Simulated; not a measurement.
# Unstable phonons of Al

Al (space group Im3̄m, No. 229), with a = 3.213 Å. Frequencies computed with PBEsol from force constants that density-functional perturbation theory gave on 4 × 4 × 4 wavevectors (a plane-wave cutoff of 420 eV and 20 × 20 × 20 k-points), at the computed lattice constants.

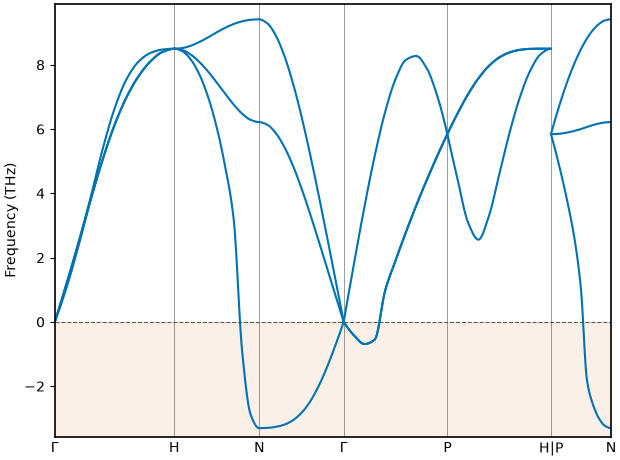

What lies below zero in the plot are imaginary frequencies. Two branches dip below zero; the softest mode has 3.31i THz, at N. A static lattice of this kind isn't a minimum of the energy with PBEsol: displacing the atoms along the softest mode lowers it. Interpolated over the whole Brillouin zone, roughly 11 % of the modes are imaginary. Vibrations at finite temperature, which this calculation leaves out, can still hold such a structure together.

Al normally takes another structure (Fm3̄m).

The underlying crystal structure is not the ambient form of Al, or its cell was measured under non-ambient conditions.

Cost of the run (DFPT phonons, PBEsol, Al, 1 atom, k-mesh 20×20×20, cutoff 420 eV, q-mesh 4×4×4): 37 s of wall time on 4 threads of Arm Neoverse V2, shared host.
